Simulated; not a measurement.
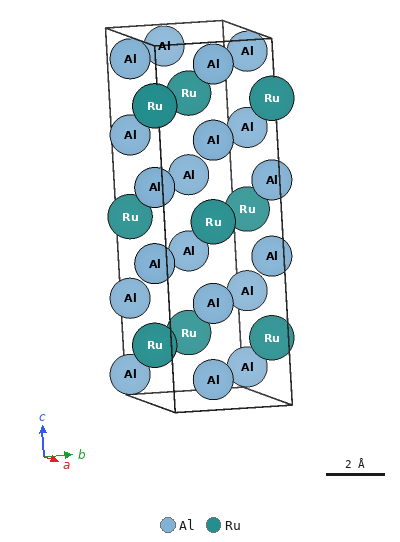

Figure 1. The structure as given in the input (spheres-only view of the cell 2 times as large as that of the calculation, set on its symmetry axes, seen slightly off an axis).

Run report: Al₂Ru, single-point calculation

The run: single-point calculation of Al₂Ru (C2/m, 9 atoms in the cell). Method and program: DFT PBEsol, scalar-relativistic, plane waves, PAW, PAW set soft_1, no spin polarisation.

The structure derives from a Materials Project entry. Figures and captions count atoms from 1; the log counts them from 0 in places.

**Output**
```
Warning: [file] the record states the generating functional pbe (its physics header spells it `PBE`), which answers neither for hamiltonian.xc's functional nor for the pbesol family's — results may be inconsistent (PPs are generated against a specific XC)
Warning: [file] the record states the generating functional pbe (its physics header spells it `PBE`), which answers neither for hamiltonian.xc's functional nor for the pbesol family's — results may be inconsistent (PPs are generated against a specific XC)
Engine: dft, aarch64-unknown-linux-gnu
Pseudopotentials: kind: paw
Pseudopotential: Al, paw, valence charge 3, recommended cutoff 420 eV (normal), [file]
Pseudopotential: Ru, paw, valence charge 16, recommended cutoff 420 eV (normal), [file]
Functional definition: PBEsol
  exchange = pbesol_x
  correlation = pbesol_c
Crystal: 9 atoms, lattice volume = 123.076 Å³
Basis set: ecut = 420 eV, 2431 PW (Γ), exchange–correlation on 48×48×180 points (8 copies of the dense FFT grid, shifted against one another)
Bands: 42, of which v1, the nominal top of the filled ones, is band 33 counted from 1 (32 counted from 0)
Symmetry: 4 space group operations
Space group: C2/m (ITA 12), of the structure as read, at distance tolerance 5.0e-5 Å
k-points: 121 of 432
Non-local potential: Al, projectors of the file, l = 0: 2, l = 1: 2, l = 2: 1
Non-local potential: Ru, projectors of the file, l = 0: 3, l = 1: 2, l = 2: 2, l = 3: 1
PAW form: soft (Blöchl's): semilocal exchange-correlation on the pseudo side does not see the compensation charge
PAW frozen core: Al, regenerated for the run's functional, and the local potential with it (the file was generated under x = pbe(κ = 0.804, μ = 0.2195149727645171), c = pbe(β = 0.06672455060314922))
PAW frozen core: Ru, regenerated for the run's functional, and the local potential with it (the file was generated under x = pbe(κ = 0.804, μ = 0.2195149727645171), c = pbe(β = 0.06672455060314922))
PAW one-centre angular grid: Al, 110 points (default); XC on 64 Gauss nodes
PAW one-centre angular grid: Ru, 590 points (default); XC on 64 Gauss nodes
Initial density: superposition of atomic densities (chi_scale 0.1, normalization cell, long waves kept (reshape's long-wave potential 0.00 eV rms))
Initial wavefunctions: pseudopotential atomic-orbital guess
Functional: x = pbesol(κ = 0.804, μ = 0.12345679012345678), c = pbesol(β = 0.046)
SCF iter   1: F=—  HF=-20607.784969 eV  |F-HF|=—  |Δ(HF+E_count)|=         —  Δρ=1.26e-1  dr2=2.64e1  ethr=3.10e-3  ⟨swp⟩=7.3  Hψ=21157  notcnv=0
preconditioner: auto → Resta (q_TF=auto, 2.459 Å⁻¹)  ε∞=11.4  [insulator: Δε(μ)=0.416 eV  Ē_g=6.740 eV  σ=0.150 eV  W_gap=0.95  n_scr=32 (ndim 8)  ℏωp=21.7 eV  f_vac=0.000  D(μ)=0.04/eV (n_scr^D=0)  ε∞_Penn≈11.4]
SCF iter   2: F=—  HF=-20603.198986 eV  |F-HF|=—  |Δ(HF+E_count)|=    4.59e0  Δρ=4.71e-2  dr2=3.16e0  ethr=3.10e-3  ⟨swp⟩=2.8  Hψ=10784  notcnv=0  defer=293
SCF iter   3: F=—  HF=-20602.538143 eV  |F-HF|=—  |Δ(HF+E_count)|=   6.61e-1  Δρ=9.67e-3  dr2=7.68e-2  ethr=3.10e-3  ⟨swp⟩=2.1  Hψ=7738  notcnv=0  defer=293
SCF iter   4: F=—  HF=-20602.516136 eV  |F-HF|=—  |Δ(HF+E_count)|=   2.20e-2  Δρ=2.44e-3  dr2=7.14e-3  ethr=1.16e-4  ⟨swp⟩=2.8  Hψ=9304  notcnv=0  defer=248
SCF iter   5: F=—  HF=-20602.513806 eV  |F-HF|=—  |Δ(HF+E_count)|=   2.33e-3  Δρ=7.49e-4  dr2=8.20e-4  ethr=1.08e-5  ⟨swp⟩=2.8  Hψ=8583  notcnv=0  defer=248
SCF iter   6: F=—  HF=-20602.513653 eV  |F-HF|=—  |Δ(HF+E_count)|=   1.53e-4  Δρ=1.46e-4  dr2=3.02e-5  ethr=1.24e-6  ⟨swp⟩=2.4  Hψ=6752  notcnv=0  defer=248
SCF iter   7: F=—  HF=-20602.513602 eV  |F-HF|=—  |Δ(HF+E_count)|=   5.06e-5  Δρ=1.19e-5  dr2=1.62e-7  ethr=4.58e-8  ⟨swp⟩=2.0  Hψ=6609  notcnv=0  defer=248
SCF iter   8: F=-20602.513602 eV  HF=-20602.513602 eV  |F-HF|=1.58e-8  |Δ(HF+E_count)|=   1.52e-8  Δρ=3.70e-6  dr2=1.98e-8  ethr=1.52e-10  ⟨swp⟩=14.5  Hψ=33641  notcnv=0
SCF 1 converged in 8 iterations: F = -20602.513602 eV  dr2 = 1.98e-8
  greatest PAW one-centre occupation: 1.000 electrons in one spin orbital (limit 2), on the Ru atom at site 8 (counted from 0), in its partial waves of l = 0
SCF converged after 8 iterations
Free energy (F): -20602.513602 eV
Harris-Foulkes:  -20602.513602 eV  (|F-HF|=1.58e-8)
Internal energy: -20602.502360 eV  (E = F + TS)
E sigma→0 (E₀):  -20602.507981 eV
Entropy (-TS):   -0.011242 eV (-1.249 meV/atom)
Fermi energy:    13.974513 eV
--- Per-component energies (eV) ---
  E_band       = -439.852816
  E_kinetic    = 1536.428651
  E_local      = -6467.134704  (includes V_loc(G=0)·N_el)
  E_nonlocal   = 1308.995189
  E_hartree    = 2450.276697
  E_xc         = -740.568432
  E_vxc        = -831.050671  (∫ρ·V_xc dr)
  E_paw        = -13065.211230  (= ΣΔE_a)
  E_vpaw       = -887.648548  (= ΣTr[D̂ρ^β])
  E_aug_tail   = 0.001947  (compensation charges beyond the density's cutoff)
  E_ewald      = -5626.165202
  E_core_change = 0.874724  (= ΣΔE_core)
  E_smearing   = -0.011242  (= −TS)
  E_closure    = -0.000000  (closes the sum)
  Σ components = -20602.513602   (vs F -20602.513602, Δ=0.00e0)
--- Forces (eV/Å), atoms counted from 1 ---
  atom   1  Al     0.01391895     0.01391895     0.00559249
  atom   2  Al     0.02024993     0.02024993    -0.02622180
  atom   3  Al    -1.05777068    -1.05777068    -0.64017798
  atom   4  Al    -0.01391895    -0.01391895    -0.00559249
  atom   5  Al     1.05777068     1.05777068     0.64017798
  atom   6  Al    -0.02024993    -0.02024993     0.02622180
  atom   7  Ru     0.33187129     0.33187129     0.08545820
  atom   8  Ru    -0.33187129    -0.33187129    -0.08545820
  atom   9  Ru     0.00000000    -0.00000000     0.00000000
  max |Σ_I F_I| component: 2.22e-16 eV/Å
--- Stress (GPa, compression-positive) ---
        0.427904       0.415368       3.702847
        0.415368       0.427904       3.702847
        3.702847       3.702847       1.383495
  P = ⅓ Tr σ = 0.7464 GPa (7.464 kbar)
--- Band table (eV; the first three rows and the last of 121) ---
  k-point 0: bands = ["-58.5475", "-58.5216", "-58.5216", "-28.5882", "-28.5880", "-28.5691", "-28.5690", "-28.5646", "-28.5645", "-28.5140", "-28.4822", "-28.4810", "3.0407", "4.0066", "4.0206", "6.6489", "6.6518", "8.5413", "10.0035", "10.0225", "10.1311", "11.4701", "11.4941", "11.9867", "11.9901", "12.0068", "12.2919", "12.2943", "12.2975", "12.3053", "13.0096", "13.0343", "13.0404", "16.3076", "17.5106", "17.5128", "17.5840", "17.5957", "18.5912", "19.1238", "19.1253", "19.5274"]
  k-point 1: bands = ["-58.5475", "-58.5216", "-58.5216", "-28.5882", "-28.5880", "-28.5691", "-28.5690", "-28.5646", "-28.5645", "-28.5140", "-28.4822", "-28.4810", "3.1526", "3.4831", "4.6779", "5.7610", "7.5602", "8.2673", "9.9790", "10.0657", "10.1123", "11.3749", "11.6743", "11.8943", "12.0314", "12.0314", "12.1524", "12.1542", "12.3982", "12.4045", "13.0105", "13.0310", "13.0428", "16.6820", "17.1885", "17.2104", "17.7879", "18.1842", "18.2571", "18.7453", "18.9572", "19.0657"]
  k-point 2: bands = ["-58.5470", "-58.5210", "-58.5210", "-28.5971", "-28.5873", "-28.5759", "-28.5758", "-28.5656", "-28.5656", "-28.5130", "-28.4816", "-28.4805", "3.1563", "4.0553", "4.1844", "6.6556", "6.8436", "8.6382", "10.0291", "10.0575", "10.1782", "11.3234", "11.4228", "11.4939", "12.0151", "12.1575", "12.2357", "12.2988", "12.3281", "12.5839", "12.8650", "12.8867", "12.8913", "16.2517", "16.6708", "16.8860", "17.6658", "17.8007", "18.0344", "19.0912", "19.3323", "19.4419"]
  k-point 120: bands = ["-58.5302", "-58.5042", "-58.5042", "-28.7059", "-28.7057", "-28.6824", "-28.6823", "-28.6821", "-28.6821", "-28.4875", "-28.4599", "-28.4598", "7.4250", "7.4385", "7.4658", "8.9235", "8.9893", "9.2304", "9.4209", "9.9020", "10.1298", "10.5322", "10.7492", "10.7656", "10.9960", "11.2494", "12.0544", "12.3221", "12.7450", "12.9633", "13.2912", "13.5109", "13.7267", "14.2392", "14.2621", "14.2625", "15.2097", "15.5498", "15.7670", "16.1099", "16.4183", "17.1664"]
```

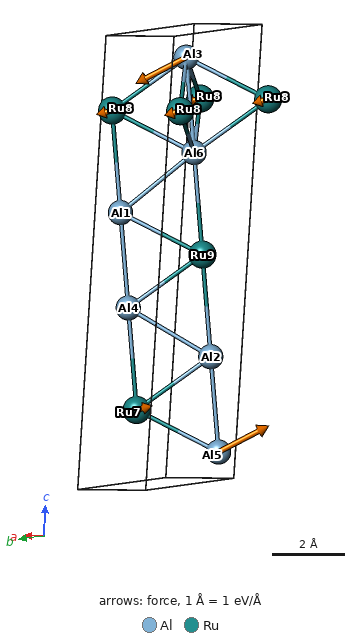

Figure 2. Forces on the atoms as orange arrows (ball-and-stick view of the cell of the calculation, seen at an oblique angle; atoms are numbered from 1 in the order of the input); the smallest are left out. The largest act on Al3, Al5 (1.63 eV/Å). The geometry is not a stationary point of this energy.

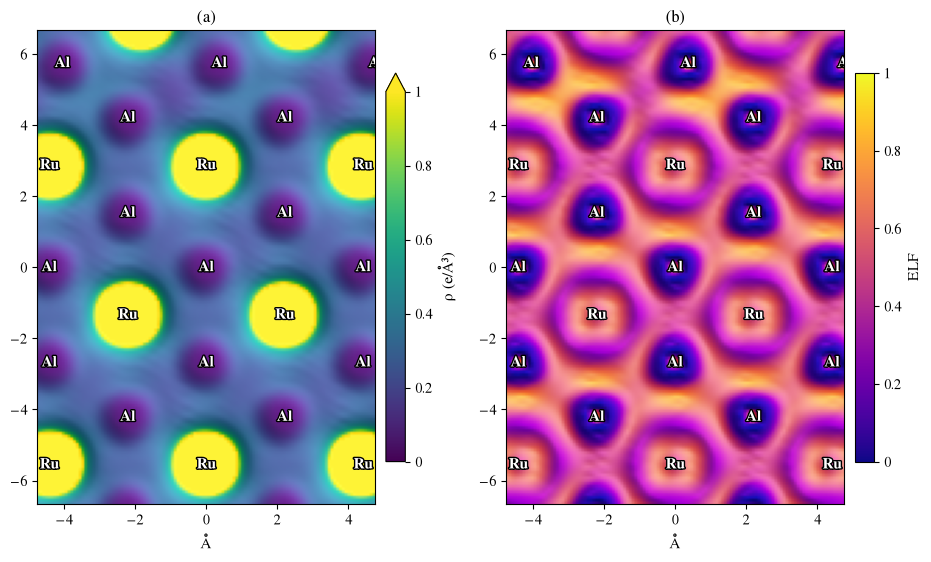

Figure 3. (a) valence electron density; (b) ELF on the (010) plane of the conventional cell. Atoms in the plane: Al and Ru. Al–Al (2.39 Å): the density is about 0.31 e/Å³ at the midpoint, a local maximum along the line; the ELF peaks at about 0.75 between the atoms, as expected for localised, shared-pair bonding. Al–Ru (2.58 Å): ρ is about 0.37 e/Å³ halfway; the ELF is about 0.40 at the midpoint; no shared electron pair. Al–Al (2.68 Å): ρ at the midpoint is about 0.24 e/Å³; the ELF is about 0.50 at the midpoint (no shared electron pair). Al–Ru (2.87 Å): the density is about 0.3 e/Å³ at the midpoint; the ELF is about 0.50 at the midpoint (no localised pair between them). Away from the nuclei the density in this plane falls to 0.17 e/Å³ at its lowest. The strong features right at Ru lie inside the PAW spheres (semicore, d or f shells) and say nothing about bonding. Core electrons are frozen (PAW), so the fields are smoothed inside the atomic spheres.

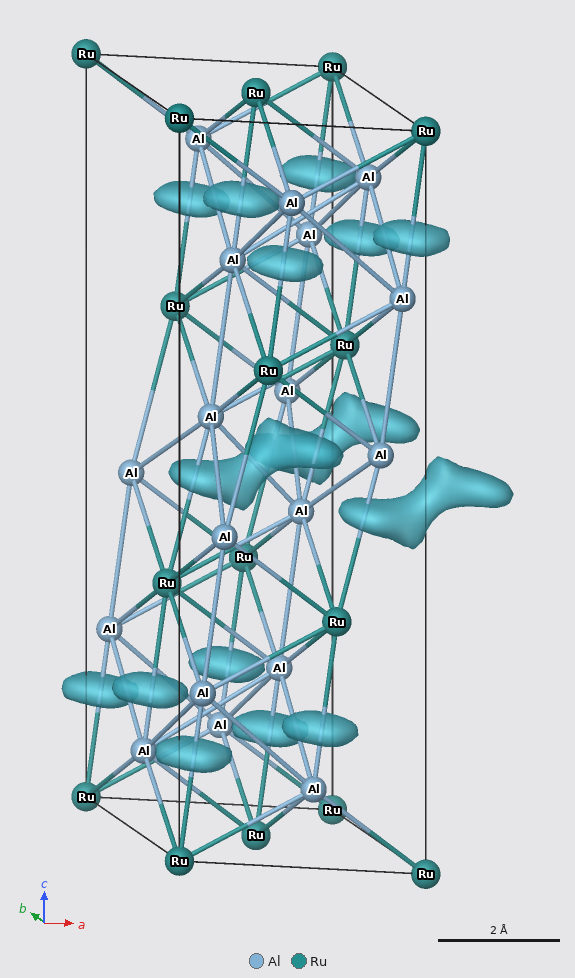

Figure 4. Isosurface of the electron localisation function at 0.65 (cyan), seen slightly off an axis. Core shells and regions of very low density are left out. Sticks mark near contacts. The outline is the cell set on symmetry axes. Along the contacts the grid gives the following. Al–Ru (2.58 Å): the ELF is about 0.40 at the midpoint; no shared electron pair.

This output came from the following input.

**Input file**
```yaml
crystal:
  lattice:
    - [-3.1212739069, 0.0, 0.0]
    - [0.0, -3.1212739069, 0.0]
    - [1.3005307945, 1.3005307945, 12.6331196183]
  atoms:
    - { symbol: Al, position: [0.8358584751, 0.8358584751, 0.6060203403] }
    - { symbol: Al, position: [0.1969695862, 0.1969695862, 0.272687007] }
    - { symbol: Al, position: [0.474747364, 0.474747364, 0.9393536737] }
    - { symbol: Al, position: [0.7474804137, 0.7474804138, 0.393912993] }
    - { symbol: Al, position: [0.1085915249, 0.1085915249, 0.0605796597] }
    - { symbol: Al, position: [0.3863693026, 0.3863693026, 0.7272463263] }
    - { symbol: Ru, position: [0.6527805556, 0.6527805556, 0.1666333333] }
    - { symbol: Ru, position: [-0.0694416667, -0.0694416667, 0.8333] }
    - { symbol: Ru, position: [0.2916694444, 0.2916694444, 0.4999666667] }
basis:
  ecutwfc: 420
kpoints:
  mp_grid: { grid: [12, 12, 3] }
hamiltonian:
  xc: pbesol
  pseudopotentials: { kind: paw, paw: { folder: soft_1 } }
scf:
  occupations: { method: gaussian, width: 0.15 }
output:
  forces: true
  stress: true
  eigenvalues: true
  write_density: true
  write_potential: true
  elf: true
  volumetric_format: npy
```

Run as:
```bash
dft run input.yaml --threads 4 --pin off --max-ram 8192MiB --backend cpu --events-out ev --progress --plain --runs-dir out
```

**Summary**

```csv
quantity,value
outcome,converged
space group (tolerance 0.01 Å),C2/m (12)
electrons treated,66
free energy,−20602.5136 eV
Fermi energy,13.975 eV
gap on the k-point mesh,none (metallic)
pressure,0.75 GPa
largest force (length of the vector),1.627 eV/Å
hardware,"4 threads of Arm Neoverse V2, 24 GiB of memory available, shared host"
wall time,10 s (CPU time 41 s)
peak memory,0.73 GiB
```

**Remarks**

Warnings of the run: the PAW datasets were made with another functional.
